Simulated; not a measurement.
# C₂HF₂N: a spread of methods, bases and states

How do the results and run time of C₂HF₂N respond when the settings are drawn wide?

Method: the settings change from run to run; program: unnamed code, Gaussian basis.

### Step 1. The geometry

The geometry comes from an earlier relaxation with PBE0-D4/def2-TZVP; it is a stationary point.

SMILES `FC1=C(F)N1`, 6 atoms, charge 0, spin multiplicity 1.

Atoms are counted from 1 here; the program's logs count them from 0.

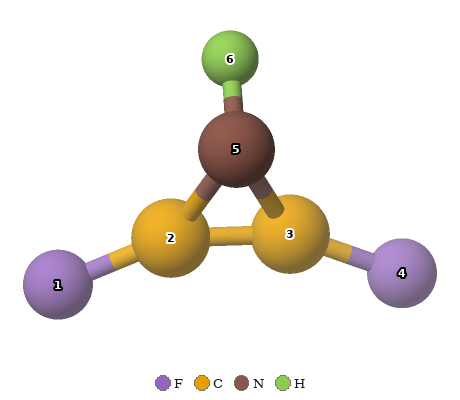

The structure; fluorine purple, carbon amber, nitrogen brown, hydrogen green; atoms are numbered from 1 in the order of the file.

### Step 2. wPBEh/def2-SVPD

Options: relativity set to scalar, high accuracy.

Input file in.yaml:

```yaml
crystal:
  periodic: [false, false, false]
  atoms:
    - {symbol: F, position_ang: [-1.014721, -1.090409, 1.357082]}
    - {symbol: C, position_ang: [-0.399215, -0.424857, 0.437887]}
    - {symbol: C, position_ang: [0.006810, -0.151337, -0.725567]}
    - {symbol: F, position_ang: [0.156931, -0.301775, -1.999002]}
    - {symbol: N, position_ang: [0.798921, 0.466595, 0.380796]}
    - {symbol: H, position_ang: [0.493475, 1.437882, 0.502604]}
basis:
  gaussian: {orbitals: def2-SVPD}
hamiltonian: {xc: {name: wPBEh}, pseudopotentials: {relativity: scalar}}
accuracy: high
```

Launch:

```
> dft run in.yaml --threads 2 --pin off --events-out ev --progress --plain --max-ram 4352MiB
```

Log:

```text
Functional definition: wPBEh
  name "wPBEh"
  cite "Heyd, Scuseria & Ernzerhof, J. Chem. Phys. 118, 8207 (2003) doi:10.1063/1.1564060"
  cite "Krukau, Vydrov, Izmaylov & Scuseria, J. Chem. Phys. 125, 224106 (2006) doi:10.1063/1.2404663"
  cite "Heyd & Scuseria, J. Chem. Phys. 120, 7274 (2004) doi:10.1063/1.1668634"
  cite "Ernzerhof & Perdew, J. Chem. Phys. 109, 3313 (1998) doi:10.1063/1.476928"
  cite "Perdew, Burke & Ernzerhof, Phys. Rev. Lett. 77, 3865 (1996) doi:10.1103/PhysRevLett.77.3865"
  parent pbe
  parameter a = 0.25
  parameter omega = 0.11/bohr
  exchange = wpbe_x - a*pbe_x_sr(omega) + a*exact_x_sr(omega)
  correlation = pbe_c
2279 factors; integrals over basis functions are off by at most 3.2e-9 eV
121 factors; integrals over basis functions are off by at most 9.8e-10 eV
mean field evaluation 1: about -8996.8510 eV, gradient 4.1e1 eV
mean field evaluation 2: about -8993.4633 eV, gradient 5.5e1 eV
mean field evaluation 4: about -9000.0866 eV, gradient 2.3e0 eV
mean field evaluation 8: about -9000.3294 eV, gradient 1.8e-1 eV
mean field evaluation 16: about -9000.3295 eV, gradient 4.3e-5 eV
mean field -9000.32950931 eV, -330.7560088245 hartree, gradient 7.9e-8 eV, S^2 0.000000; 0 other end points of the search recorded, 0 dependent functions left out
reference -9000.32951296 eV, -330.7560089589 hartree; 19, 19 occupied and 95, 95 virtual orbitals, 2279 factors
Total energy: -9000.32951296 eV, -330.7560089589 hartree
Relativity: scalar
```

Run time: 8.5 s. Hardware: 2 threads of Arm Neoverse N1, shared host; peak memory 0.44 GiB.

### Step 3. PBE0/ANO-RCC-VTZP

This run has atoms shaken by 0.08 Å, D4 dispersion, the search for lower states set to full.

Input file in.yaml:

```yaml
crystal:
  periodic: [false, false, false]
  atoms:
    - {symbol: F, position_ang: [-1.005300, -1.128889, 1.378940]}
    - {symbol: C, position_ang: [-0.308873, -0.324318, 0.419809]}
    - {symbol: C, position_ang: [0.093423, -0.204481, -0.662953]}
    - {symbol: F, position_ang: [0.241690, -0.175933, -2.035280]}
    - {symbol: N, position_ang: [0.737674, 0.443149, 0.297763]}
    - {symbol: H, position_ang: [0.448826, 1.332512, 0.515621]}
basis:
  gaussian: {orbitals: ANO-RCC-VTZP}
hamiltonian: {xc: {name: PBE0}, dispersion: d4}
scf: {lower_state_search: full}
```

Same command.

Log:

```text
Functional definition: PBE0
  name "PBE0"
  cite "Adamo & Barone, J. Chem. Phys. 110, 6158 (1999) doi:10.1063/1.478522"
  cite "Perdew, Burke & Ernzerhof, Phys. Rev. Lett. 77, 3865 (1996) doi:10.1103/PhysRevLett.77.3865"
  parent pbe
  parameter a = 0.25
  parameter kappa = 0.804
  parameter beta = 0.06672455060314922
  exchange = (1 - a)*pbe_x(kappa = kappa, mu = beta*pi^2/3) + a*exact_x
  correlation = pbe_c(beta = beta)
1156 factors; their error is unknown
mean field evaluation 1: about -9002.9407 eV, gradient 5.5e1 eV
mean field evaluation 2: about -9000.0960 eV, gradient 6.3e1 eV
mean field evaluation 4: about -9008.0938 eV, gradient 4.3e0 eV
mean field evaluation 8: about -9008.1189 eV, gradient 1.3e-1 eV
mean field evaluation 16: about -9008.1317 eV, gradient 1.6e-4 eV
mean field -9008.13169059 eV, -331.0427336982 hartree, gradient 3.3e-5 eV, S^2 0.000000; 0 other end points of the search recorded, 0 dependent functions left out
reference -9008.13173693 eV, -331.0427354013 hartree; 19, 19 occupied and 145, 145 virtual orbitals, 1156 factors
Total energy: -9008.20479294 eV, -331.0454201601 hartree
Relativity: scalar
```

Wall time 6.5 s (2 threads of Arm Neoverse N1, shared host).

### Step 4. r2SCAN/6-31G

Set apart from the defaults: D3(BJ) with three-body dispersion.

Input file in.yaml:

```yaml
crystal:
  periodic: [false, false, false]
  atoms:
    - {symbol: F, position_ang: [-1.014721, -1.090409, 1.357082]}
    - {symbol: C, position_ang: [-0.399215, -0.424857, 0.437887]}
    - {symbol: C, position_ang: [0.006810, -0.151337, -0.725567]}
    - {symbol: F, position_ang: [0.156931, -0.301775, -1.999002]}
    - {symbol: N, position_ang: [0.798921, 0.466595, 0.380796]}
    - {symbol: H, position_ang: [0.493475, 1.437882, 0.502604]}
basis:
  gaussian: {orbitals: 6-31G}
hamiltonian: {xc: {name: r2SCAN}, dispersion: d3bjatm}
output: {forces: true}
```

Launched as before.

Log (excerpt; [...] marks lines left out):

```text
Functional definition: r2SCAN
  name "r2SCAN"
  cite "Furness, Kaplan, Ning, Perdew & Sun, J. Phys. Chem. Lett. 11, 8208 (2020) doi:10.1021/acs.jpclett.0c02405"
  cite "Furness, Kaplan, Ning, Perdew & Sun, J. Phys. Chem. Lett. 11, 9248 (2020) doi:10.1021/acs.jpclett.0c03077"
  parent r2scan
[...]
568 factors; integrals over basis functions are off by at most 2.1e-4 eV
[...]
mean field -9001.52257481 eV, -330.7998531730 hartree, gradient 2.3e-5 eV, S^2 0.000000; 0 other end points of the search recorded, 0 dependent functions left out
[...]
reference -9001.52257852 eV, -330.7998533096 hartree; 19, 19 occupied and 28, 28 virtual orbitals, 568 factors
Total energy: -9001.54418689 eV, -330.8006474023 hartree
Atom 0 at    -1.014721    -1.090409     1.357082 Å, force    -1.312929    -1.465240     1.803906 eV/Å
Atom 1 at    -0.399215    -0.424857     0.437887 Å, force    -0.131390     0.302279    -0.339081 eV/Å
Atom 2 at     0.006810    -0.151337    -0.725567 Å, force    -0.347580     0.156639     0.277572 eV/Å
Atom 3 at     0.156931    -0.301775    -1.999002 Å, force     0.232703    -0.424392    -2.623771 eV/Å
Atom 4 at     0.798921     0.466595     0.380796 Å, force     1.507604     0.788452     0.712966 eV/Å
Atom 5 at     0.493475     1.437882     0.502604 Å, force     0.051592     0.642261     0.168407 eV/Å
Dipole moment:    -0.318226     0.182020    -0.068168 e Å
```

Wall time 2.4 s (2 threads of Arm Neoverse N1, shared host).

Largest force 2.669 eV/Å, dipole 1.79 D.

### Step 5. wB97/6-31++G**

in.yaml: that of step 4 with these lines changed.

```diff
@@ -10,4 +10,3 @@
 basis:
-  gaussian: {orbitals: 6-31G}
-hamiltonian: {xc: {name: r2SCAN}, dispersion: d3bjatm}
-output: {forces: true}
+  gaussian: {orbitals: "6-31++G**"}
+hamiltonian: {xc: {name: wB97}}
```

The command is unchanged.

Log (excerpt; [...] marks lines left out):

```text
Functional definition: wB97
  name "wB97"
  cite "Chai & Head-Gordon, J. Chem. Phys. 128, 084106 (2008) doi:10.1063/1.2834918"
  cite "Becke, J. Chem. Phys. 107, 8554 (1997) doi:10.1063/1.475007"
[...]
  # The coefficients of nought are those of the uniform gas.
[...]
      + integral(e_c_pw_opposite_spin*poly(b97_u_opposite, 1, cos1, cos2, cos3, cos4))
942 factors; their error is unknown
323 factors; integrals over basis functions are off by at most 2.7e-5 eV
[...]
mean field -9008.03946045 eV, -331.0393443032 hartree, gradient 3.5e-5 eV, S^2 0.000000; 0 other end points of the search recorded, 0 dependent functions left out
reference -9008.03944270 eV, -331.0393436509 hartree; 19, 19 occupied and 82, 82 virtual orbitals, 942 factors
Total energy: -9008.03944270 eV, -331.0393436509 hartree
```

It took 5.5 s on 2 threads of Arm Neoverse N1, shared host.

### Step 6. wPBEh/cc-pVTZ

This run has unrestricted orbitals, relativity set to none.

in.yaml: that of step 5 with these lines changed.

```diff
@@ -10,3 +10,5 @@
 basis:
-  gaussian: {orbitals: "6-31++G**"}
-hamiltonian: {xc: {name: wB97}}
+  gaussian: {orbitals: cc-pVTZ}
+magnetization: {spin_polarized: true, initial_magnetization: 0}
+hamiltonian: {xc: {name: wPBEh}, pseudopotentials: {relativity: none}}
+output: {forces: true}
```

Same command.

Log (excerpt; [...] marks lines left out):

```text
Functional definition: wPBEh
  name "wPBEh"
  cite "Heyd, Scuseria & Ernzerhof, J. Chem. Phys. 118, 8207 (2003) doi:10.1063/1.1564060"
  cite "Krukau, Vydrov, Izmaylov & Scuseria, J. Chem. Phys. 125, 224106 (2006) doi:10.1063/1.2404663"
  cite "Heyd & Scuseria, J. Chem. Phys. 120, 7274 (2004) doi:10.1063/1.1668634"
  cite "Ernzerhof & Perdew, J. Chem. Phys. 109, 3313 (1998) doi:10.1063/1.476928"
  cite "Perdew, Burke & Ernzerhof, Phys. Rev. Lett. 77, 3865 (1996) doi:10.1103/PhysRevLett.77.3865"
  parent pbe
[...]
876 factors; their error is unknown
72 factors; integrals over basis functions are off by at most 3.0e-7 eV
[...]
mean field -9004.02715537 eV, -330.8918948111 hartree, gradient 2.4e-5 eV, S^2 0.000000; 0 other end points of the search recorded, 0 dependent functions left out
[...]
reference -9004.02717734 eV, -330.8918956184 hartree; 19, 19 occupied and 145, 145 virtual orbitals, 876 factors
Total energy: -9004.02717734 eV, -330.8918956184 hartree
Atom 0 at    -1.014721    -1.090409     1.357082 Å, force    -0.041838    -0.037429     0.056439 eV/Å
Atom 1 at    -0.399215    -0.424857     0.437887 Å, force     0.029081     0.035877    -0.109022 eV/Å
Atom 2 at     0.006810    -0.151337    -0.725567 Å, force    -0.045490    -0.016145     0.105981 eV/Å
Atom 3 at     0.156931    -0.301775    -1.999002 Å, force     0.004601    -0.005132    -0.078422 eV/Å
Atom 4 at     0.798921     0.466595     0.380796 Å, force     0.062113     0.070587     0.039764 eV/Å
Atom 5 at     0.493475     1.437882     0.502604 Å, force    -0.008467    -0.047758    -0.014739 eV/Å
Dipole moment:    -0.249240     0.134207    -0.055326 e Å
```

It took 8.5 s on 2 threads of Arm Neoverse N1, shared host.

Largest force 0.118 eV/Å, dipole 1.39 D, ⟨S²⟩ 0.000.

### Step 7. rPW86-PBE/def2-mTZVPP

Set apart from the defaults: charge +1, multiplicity 2, D3(BJ) dispersion, the search for lower states set to full.

in.yaml: that of step 6 with these lines changed.

```diff
@@ -10,5 +10,6 @@
 basis:
-  gaussian: {orbitals: cc-pVTZ}
-magnetization: {spin_polarized: true, initial_magnetization: 0}
-hamiltonian: {xc: {name: wPBEh}, pseudopotentials: {relativity: none}}
-output: {forces: true}
+  gaussian: {orbitals: def2-mTZVPP}
+total_charge: 1
+magnetization: {spin_polarized: true, initial_magnetization: 1}
+hamiltonian: {xc: {name: rPW86-PBE}, dispersion: d3bj}
+scf: {lower_state_search: full}
```

Same command.

Log:

```text
Functional definition: rPW86-PBE
  name "rPW86-PBE"
  cite "Murray, Lee & Langreth, J. Chem. Theory Comput. 5, 2754 (2009) doi:10.1021/ct900365q"
  cite "Perdew, Burke & Ernzerhof, Phys. Rev. Lett. 77, 3865 (1996) doi:10.1103/PhysRevLett.77.3865"
  parent pbe
  exchange = rpw86_x
  correlation = pbe_c
884 factors; their error is unknown
mean field evaluation 1: about -9011.8224 eV, gradient 5.1e1 eV
mean field evaluation 2: about -9003.3346 eV, gradient 7.0e1 eV
mean field evaluation 4: about -9019.9700 eV, gradient 5.5e0 eV
mean field evaluation 8: about -9020.0553 eV, gradient 1.8e-1 eV
mean field evaluation 16: about -9020.0554 eV, gradient 1.2e-4 eV
mean field evaluation 32: about -9020.0749 eV, gradient 1.5e-1 eV
mean field evaluation 64: about -9020.0554 eV, gradient 1.2e-5 eV
mean field -9020.05543014 eV, -331.4809230445 hartree, gradient 1.2e-5 eV, S^2 0.751794; 3 other end points of the search recorded, 0 dependent functions left out
reference -9020.05549838 eV, -331.4809255523 hartree; 19, 18 occupied and 96, 97 virtual orbitals, 884 factors
Total energy: -9020.13986498 eV, -331.4840259675 hartree
```

It took 18 s on 2 threads of Arm Neoverse N1, shared host.

⟨S²⟩ 0.752.

### Step 8. PBE0-DH/def2-mTZVPP

Options: atoms shaken by 0.03 Å.

Input file in.yaml:

```yaml
crystal:
  periodic: [false, false, false]
  atoms:
    - {symbol: F, position_ang: [-0.972297, -1.093035, 1.383336]}
    - {symbol: C, position_ang: [-0.384709, -0.403977, 0.452865]}
    - {symbol: C, position_ang: [0.016739, -0.161304, -0.752567]}
    - {symbol: F, position_ang: [0.215710, -0.265389, -2.020714]}
    - {symbol: N, position_ang: [0.774380, 0.439639, 0.372924]}
    - {symbol: H, position_ang: [0.505958, 1.430895, 0.481431]}
basis:
  gaussian: {orbitals: def2-mTZVPP}
hamiltonian: {xc: {name: PBE0-DH}}
```

Launched as before.

Log (excerpt; [...] marks lines left out):

```text
Functional definition: PBE0-DH
  name "PBE0-DH"
  cite "Brémond & Adamo, J. Chem. Phys. 135, 024106 (2011) doi:10.1063/1.3604569"
  cite "Perdew, Burke & Ernzerhof, Phys. Rev. Lett. 77, 3865 (1996) doi:10.1103/PhysRevLett.77.3865"
[...]
1028 factors; integrals over basis functions are off by at most 1.2e-3 eV
[...]
mean field -8998.74532887 eV, -330.6977912674 hartree, gradient 8.2e-6 eV, S^2 0.000000; 0 other end points of the search recorded, 0 dependent functions left out
5 core orbitals not correlated: weight in the atoms' cores, before any rotation towards them, 1.000 or more for the frozen orbitals, at most 0.000 for the correlated occupied ones
reference -8998.74534087 eV, -330.6977917082 hartree; 14, 14 occupied and 96, 96 virtual orbitals, 1028 factors
second order -29.28881970 eV of doubles, -0.00000000 eV of singles
Total energy: -9002.40644333 eV, -330.8323347421 hartree
```

It took 4 s on 2 threads of Arm Neoverse N1, shared host.

### Step 9. PBE0/def2-mTZVPP

Options: density fitting with cc-pVTZ-jkfit, high accuracy.

Input file in.yaml:

```yaml
crystal:
  periodic: [false, false, false]
  atoms:
    - {symbol: F, position_ang: [-1.014721, -1.090409, 1.357082]}
    - {symbol: C, position_ang: [-0.399215, -0.424857, 0.437887]}
    - {symbol: C, position_ang: [0.006810, -0.151337, -0.725567]}
    - {symbol: F, position_ang: [0.156931, -0.301775, -1.999002]}
    - {symbol: N, position_ang: [0.798921, 0.466595, 0.380796]}
    - {symbol: H, position_ang: [0.493475, 1.437882, 0.502604]}
basis:
  gaussian: {orbitals: def2-mTZVPP, fitting: {mean_field: cc-pVTZ-jkfit}}
hamiltonian: {xc: {name: PBE0}}
accuracy: high
output: {forces: true}
```

The command is unchanged.

Log (excerpt; [...] marks lines left out):

```text
Functional definition: PBE0
  name "PBE0"
  cite "Adamo & Barone, J. Chem. Phys. 110, 6158 (1999) doi:10.1063/1.478522"
  cite "Perdew, Burke & Ernzerhof, Phys. Rev. Lett. 77, 3865 (1996) doi:10.1103/PhysRevLett.77.3865"
  parent pbe
[...]
425 factors; integrals over basis functions are off by at most 2.8e-1 eV
[...]
mean field -9003.30743760 eV, -330.8654456707 hartree, gradient 4.9e-8 eV, S^2 0.000000; 0 other end points of the search recorded, 0 dependent functions left out
[...]
reference -9003.30743950 eV, -330.8654457406 hartree; 19, 19 occupied and 96, 96 virtual orbitals, 425 factors
Total energy: -9003.30743950 eV, -330.8654457406 hartree
Atom 0 at    -1.014721    -1.090409     1.357082 Å, force    -0.057780    -0.082262     0.090850 eV/Å
Atom 1 at    -0.399215    -0.424857     0.437887 Å, force    -0.000649     0.044391    -0.114779 eV/Å
Atom 2 at     0.006810    -0.151337    -0.725567 Å, force    -0.073695    -0.006559     0.095786 eV/Å
Atom 3 at     0.156931    -0.301775    -1.999002 Å, force     0.018635    -0.029798    -0.129833 eV/Å
Atom 4 at     0.798921     0.466595     0.380796 Å, force     0.111990     0.083668     0.060235 eV/Å
Atom 5 at     0.493475     1.437882     0.502604 Å, force     0.001498    -0.009440    -0.002259 eV/Å
Dipole moment:    -0.246042     0.140878    -0.052641 e Å
```

Wall time 4.3 s (2 threads of Arm Neoverse N1, shared host).

Largest force 0.152 eV/Å, dipole 1.39 D.

### Step 10. wPBEh/aug-cc-pVDZ

Options: coordinates scaled by 0.96, high accuracy.

Input file in.yaml:

```yaml
crystal:
  periodic: [false, false, false]
  atoms:
    - {symbol: F, position_ang: [-0.974132, -1.046792, 1.302798]}
    - {symbol: C, position_ang: [-0.383247, -0.407863, 0.420372]}
    - {symbol: C, position_ang: [0.006538, -0.145283, -0.696544]}
    - {symbol: F, position_ang: [0.150654, -0.289704, -1.919042]}
    - {symbol: N, position_ang: [0.766964, 0.447931, 0.365564]}
    - {symbol: H, position_ang: [0.473736, 1.380367, 0.482500]}
basis:
  gaussian: {orbitals: aug-cc-pVDZ}
hamiltonian: {xc: {name: wPBEh}}
accuracy: high
```

Same command.

Log (excerpt; [...] marks lines left out):

```text
Functional definition: wPBEh
  name "wPBEh"
  cite "Heyd, Scuseria & Ernzerhof, J. Chem. Phys. 118, 8207 (2003) doi:10.1063/1.1564060"
  cite "Krukau, Vydrov, Izmaylov & Scuseria, J. Chem. Phys. 125, 224106 (2006) doi:10.1063/1.2404663"
  cite "Heyd & Scuseria, J. Chem. Phys. 120, 7274 (2004) doi:10.1063/1.1668634"
  cite "Ernzerhof & Perdew, J. Chem. Phys. 109, 3313 (1998) doi:10.1063/1.476928"
  cite "Perdew, Burke & Ernzerhof, Phys. Rev. Lett. 77, 3865 (1996) doi:10.1103/PhysRevLett.77.3865"
  parent pbe
[...]
2418 factors; integrals over basis functions are off by at most 3.1e-9 eV
120 factors; integrals over basis functions are off by at most 1.3e-9 eV
[...]
mean field -9001.32293946 eV, -330.7925167093 hartree, gradient 1.3e-8 eV, S^2 0.000000; 0 other end points of the search recorded, 0 dependent functions left out
reference -9001.32294564 eV, -330.7925169364 hartree; 19, 19 occupied and 105, 105 virtual orbitals, 2418 factors
Total energy: -9001.32294564 eV, -330.7925169364 hartree
```

Wall time 11 s (2 threads of Arm Neoverse N1, shared host); peak memory 0.53 GiB.

### Step 11. The runs in one table

| level | charge | multiplicity | geometry | functions | energy (eV) | time |
| --- | --- | --- | --- | --- | --- | --- |
| wPBEh/def2-SVPD | 0 | 1 | relaxed | 114 | -9000.330 | 8.5 s |
| PBE0/ANO-RCC-VTZP | 0 | 1 | shaken | 164 | -9008.205 | 6.5 s |
| r2SCAN/6-31G | 0 | 1 | relaxed | 47 | -9001.544 | 2.4 s |
| wB97/6-31++G** | 0 | 1 | relaxed | 101 | -9008.039 | 5.5 s |
| wPBEh/cc-pVTZ | 0 | 1 | relaxed | 164 | -9004.027 | 8.5 s |
| rPW86-PBE/def2-mTZVPP | 1 | 2 | relaxed | 115 | -9020.140 | 18 s |
| PBE0-DH/def2-mTZVPP | 0 | 1 | shaken | 115 | -9002.406 | 4 s |
| PBE0/def2-mTZVPP | 0 | 1 | relaxed | 115 | -9003.307 | 4.3 s |
| wPBEh/aug-cc-pVDZ | 0 | 1 | scaled | 124 | -9001.323 | 11 s |

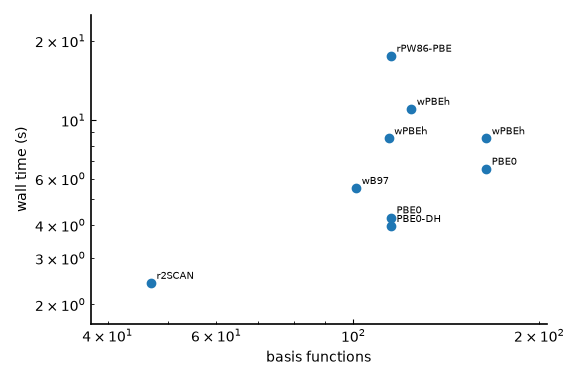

Wall time against the number of basis functions (shared host).

### Step 12. Results

| quantity | value |
| --- | --- |
| runs | 9 |
| quickest | r2SCAN/6-31G, 2.4 s |
| slowest | rPW86-PBE/def2-mTZVPP, 18 s |
| spread of total energies, same state and geometry | 7.7 eV |
| dipole, same state and geometry | 1.39 to 1.79 D |

In words: Run time spans a factor of 7, from r2SCAN/6-31G to rPW86-PBE/def2-mTZVPP. Total energies of the same state differ by 8 eV between levels (basis, cores and relativity included), so only differences within one level mean anything. Relativity, where set, shifts totals too. At the PBE0-D4/def2-TZVP geometry and in the same state, other levels leave forces up to 2.67 eV/Å (r2SCAN/6-31G). The dipole changes by 29 % between the lowest and highest value.
